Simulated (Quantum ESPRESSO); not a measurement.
# W: density of states, PBE and PBEsol with spin–orbit coupling

Tungsten (W) (space group Im3̄m, No. 229); a = 3.165 Å. The same cell was run in Quantum ESPRESSO with PBE and PBEsol with spin–orbit coupling. Each set counts from its own Fermi level. Curves are smoothed (Gaussian, σ = 0.1 eV).

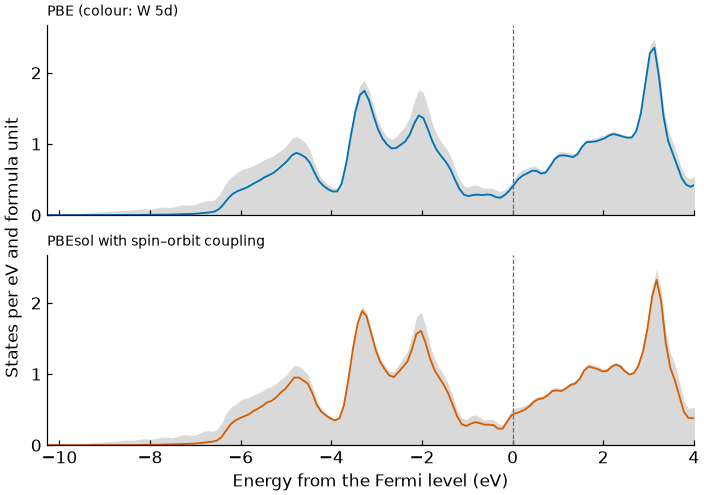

Means are taken over the group of filled bands that holds most of a shell.

```
                          level  states at the Fermi level (per eV and formula unit)  mean energy of filled W 5d (eV)
                            PBE                                                 0.46                            −3.20
PBEsol with spin–orbit coupling                                                 0.57                            −3.19
```

The mean energies in the table differ by less than 0.1 eV. A mean energy doesn't show how spin–orbit coupling splits a shell; the curves do.

Unless a measurement is named, the values are calculated.

Wall times in the study that this comes from, which may hold more runs than are used here (W, 1 atom, k-mesh 20×20×20), all on 4 MPI ranks of Intel Xeon Platinum 8488C (Sapphire Rapids), shared host:

| program | run | level | cutoff | wall time |
| --- | --- | --- | --- | --- |
| Quantum ESPRESSO's pw.x | SCF | PBE | 544.2 eV | 5.5 s |
| Quantum ESPRESSO's projwfc.x | projections | PBE | 544.2 eV | 1.8 s |
| Quantum ESPRESSO's pw.x | SCF | PBEsol, spin-orbit | 1006.8 eV | 42 s |
| Quantum ESPRESSO's projwfc.x | projections | PBEsol, spin-orbit | 1006.8 eV | 2.8 s |

Each time is that of one step. Some steps read the files of earlier runs, which need not all be listed here.

[This study's Quantum ESPRESSO runs used version 7.5.]
